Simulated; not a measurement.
# C₂H₄F₂Si: single points with varied inputs, part 2 of 2

Gaussian basis; the settings change from run to run. Earlier steps stand in the parts before.

## (9) PBE-QIDH/def2-TZVP

Set apart from the defaults: multiplicity 3.

The input, in.yaml:

```yaml
crystal:
  periodic: [false, false, false]
  atoms:
    - {symbol: F, position_ang: [0.996334, 1.079865, -1.872730]}
    - {symbol: Si, position_ang: [0.833993, 1.712682, -0.398484]}
    - {symbol: F, position_ang: [2.111211, 1.055285, 0.334136]}
    - {symbol: C, position_ang: [-1.050628, -0.168779, 0.529725]}
    - {symbol: C, position_ang: [-0.226421, -1.123564, 0.106713]}
    - {symbol: H, position_ang: [-1.008771, 0.210877, 1.545109]}
    - {symbol: H, position_ang: [-1.836084, 0.227710, -0.104914]}
    - {symbol: H, position_ang: [-0.279561, -1.511775, -0.903985]}
    - {symbol: H, position_ang: [0.548426, -1.528703, 0.747430]}
basis:
  gaussian: {orbitals: def2-TZVP}
magnetization: {spin_polarized: true, initial_magnetization: 2}
hamiltonian: {xc: {name: PBE-QIDH}}
output: {forces: true}
```

On the command line:

```bash
$ dft run in.yaml --threads 2 --pin off --events-out ev --progress --plain --max-ram 4352MiB
```

What it wrote:

```text
Functional definition: PBE-QIDH
  name "PBE-QIDH"
  cite "Brémond, Sancho-García, Pérez-Jiménez & Adamo, J. Chem. Phys. 141, 031101 (2014) doi:10.1063/1.4890314"
  cite "Perdew, Burke & Ernzerhof, Phys. Rev. Lett. 77, 3865 (1996) doi:10.1103/PhysRevLett.77.3865"
  parameter a = 3^(-1/3)
  parameter c = 1/3
  exchange = (1 - a)*pbe_x + a*exact_x
  correlation = (1 - c)*pbe_c + c*(mp2_os + mp2_ss)
1223 factors; integrals over basis functions are off by at most 1.1e-3 eV
mean field evaluation 1: about -15418.2756 eV, gradient 4.2e1 eV
mean field evaluation 2: about -15418.2877 eV, gradient 4.2e1 eV
mean field evaluation 4: about -15427.8128 eV, gradient 5.4e0 eV
mean field evaluation 8: about -15428.6070 eV, gradient 1.5e0 eV
mean field evaluation 16: about -15428.8528 eV, gradient 1.8e-2 eV
mean field evaluation 32: about -15421.1608 eV, gradient 3.0e1 eV
mean field -15428.85277177 eV, -566.9998813105 hartree, gradient 8.3e-6 eV, S^2 2.060888; 2 other end points of the search recorded, 0 dependent functions left out
9 core orbitals not correlated: weight in the atoms' cores, before any rotation towards them, 1.000 or more for the frozen orbitals, at most 0.000 for the correlated occupied ones
reference -15428.85278461 eV, -566.9998817822 hartree; 16, 14 occupied and 160, 162 virtual orbitals, 1223 factors
second order -27.32354220 eV of doubles, -0.00000000 eV of singles
the calculation of the forces begins
Total energy: -15437.96063201 eV, -567.3345890007 hartree
Atom 0 at     0.996334     1.079865    -1.872730 Å, force    -0.678867     0.412993     0.415611 eV/Å
Atom 1 at     0.833993     1.712682    -0.398484 Å, force     1.109157    -0.836554    -0.570221 eV/Å
Atom 2 at     2.111211     1.055285     0.334136 Å, force    -0.734364     0.413892     0.307279 eV/Å
Atom 3 at    -1.050628    -0.168779     0.529725 Å, force     0.169355     0.894656    -0.075797 eV/Å
Atom 4 at    -0.226421    -1.123564     0.106713 Å, force     0.287693    -0.737315    -0.151917 eV/Å
Atom 5 at    -1.008771     0.210877     1.545109 Å, force    -0.073751    -0.140179    -0.122045 eV/Å
Atom 6 at    -1.836084     0.227710    -0.104914 Å, force     0.052496    -0.142784     0.129733 eV/Å
Atom 7 at    -0.279561    -1.511775    -0.903985 Å, force    -0.004460     0.066337     0.156165 eV/Å
Atom 8 at     0.548426    -1.528703     0.747430 Å, force    -0.127259     0.068955    -0.088808 eV/Å
Dipole moment:    -0.443836     0.014019     0.224332 e Å
```

Wall time 31 s (2 threads of Arm Neoverse V2, shared host); peak memory 0.94 GiB.

Largest force 1.502 eV/Å, dipole 2.39 D, ⟨S²⟩ 2.061.

## (10) PBE0/aug-cc-pVTZ

Options: D4 dispersion, high accuracy, the search for lower states set to light.

in.yaml, as its differences from that of step 9:

```diff
@@ -13,5 +13,6 @@
 basis:
-  gaussian: {orbitals: def2-TZVP}
-magnetization: {spin_polarized: true, initial_magnetization: 2}
-hamiltonian: {xc: {name: PBE-QIDH}}
+  gaussian: {orbitals: aug-cc-pVTZ}
+hamiltonian: {xc: {name: PBE0}, dispersion: d4}
+accuracy: high
+scf: {lower_state_search: light}
 output: {forces: true}
```

Launched as before.

What it wrote:

```text
Functional definition: PBE0
  name "PBE0"
  cite "Adamo & Barone, J. Chem. Phys. 110, 6158 (1999) doi:10.1063/1.478522"
  cite "Perdew, Burke & Ernzerhof, Phys. Rev. Lett. 77, 3865 (1996) doi:10.1103/PhysRevLett.77.3865"
  parent pbe
  parameter a = 0.25
  parameter kappa = 0.804
  parameter beta = 0.06672455060314922
  exchange = (1 - a)*pbe_x(kappa = kappa, mu = beta*pi^2/3) + a*exact_x
  correlation = pbe_c(beta = beta)
5042 factors; integrals over basis functions are off by at most 3.0e-9 eV
mean field evaluation 1: about -15434.6765 eV, gradient 6.9e1 eV
mean field evaluation 2: about -15423.2305 eV, gradient 1.0e2 eV
mean field evaluation 4: about -15444.0879 eV, gradient 6.1e0 eV
mean field evaluation 8: about -15444.3529 eV, gradient 1.8e-1 eV
mean field evaluation 16: about -15444.3531 eV, gradient 1.4e-4 eV
mean field -15444.35314013 eV, -567.5695093411 hartree, gradient 1.0e-8 eV, S^2 0.000000; 0 other end points of the search recorded, 0 dependent functions left out
the calculation of the forces begins
reference -15444.35314494 eV, -567.5695095180 hartree; 24, 24 occupied and 302, 302 virtual orbitals, 5042 factors
Total energy: -15444.50490501 eV, -567.5750865978 hartree
Atom 0 at     0.996334     1.079865    -1.872730 Å, force     0.050384    -0.121067    -0.257468 eV/Å
Atom 1 at     0.833993     1.712682    -0.398484 Å, force    -0.293567     0.231295     0.150917 eV/Å
Atom 2 at     2.111211     1.055285     0.334136 Å, force     0.235993    -0.125158     0.110015 eV/Å
Atom 3 at    -1.050628    -0.168779     0.529725 Å, force    -0.015327     0.024103     0.007918 eV/Å
Atom 4 at    -0.226421    -1.123564     0.106713 Å, force     0.023122    -0.008876    -0.011684 eV/Å
Atom 5 at    -1.008771     0.210877     1.545109 Å, force     0.000902    -0.009164    -0.023921 eV/Å
Atom 6 at    -1.836084     0.227710    -0.104914 Å, force     0.019655    -0.009603     0.013469 eV/Å
Atom 7 at    -0.279561    -1.511775    -0.903985 Å, force    -0.001330     0.009021     0.023783 eV/Å
Atom 8 at     0.548426    -1.528703     0.747430 Å, force    -0.019832     0.009448    -0.013029 eV/Å
Dipole moment:    -0.341322    -0.160665     0.170618 e Å
```

Run time: 61 s. Hardware: 2 threads of Arm Neoverse V2, shared host; peak memory 3.5 GiB.

Largest force 0.403 eV/Å, dipole 1.99 D.

## (11) All runs side by side

| level | charge | multiplicity | geometry | functions | energy (eV) | time |
| --- | --- | --- | --- | --- | --- | --- |
| revPBE0/aug-cc-pVDZ | 0 | 1 | relaxed, point charge | 155 | -15449.285 | 14 s |
| B3LYP/cc-pVDZ | 0 | 1 | relaxed | 94 | -15452.552 | 8.5 s |
| RPBE/6-31++G** | 0 | 1 | relaxed | 123 | -15450.826 | 3.4 s |
| BHLYP/def2-SVP | 0 | 1 | shaken | 94 | -15438.481 | 1.4 s |
| PBE0-DH/def2-SVP | 1 | 2 | shaken | 94 | -15415.901 | 12 s |
| revPBE/6-31++G** | 0 | 1 | shaken, point charge | 123 | -15448.850 | 2.1 s |
| CAM-B3LYP/6-31G* | 0 | 1 | shaken | 87 | -15446.785 | 1.4 s |
| PBE-QIDH/def2-TZVP | 0 | 3 | relaxed | 185 | -15437.961 | 31 s |
| PBE0/aug-cc-pVTZ | 0 | 1 | relaxed | 326 | -15444.505 | 61 s |

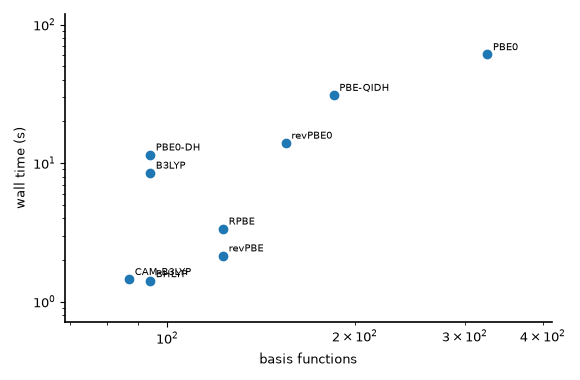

Wall time against the number of basis functions (shared host).

## (12) Outcome

The summary covers parts 1 to 2.

```
                                         quantity                   value
                                             runs                       9
                                         quickest   BHLYP/def2-SVP, 1.4 s
                                          slowest  PBE0/aug-cc-pVTZ, 61 s
spread of total energies, same state and geometry                  8.0 eV
                  dipole, same state and geometry          1.95 to 1.99 D
```

What this shows: PBE0/aug-cc-pVTZ took 44 times as long as BHLYP/def2-SVP. The jobs differ in tasks and options as well as level. Total energies at one charge and spin differ by 8 eV between levels, so only differences within one level mean anything. At the PBE0-D4/def2-TZVP geometry and in the same state, runs without warnings or point charges leave forces up to 2.27 eV/Å (B3LYP/cc-pVDZ).
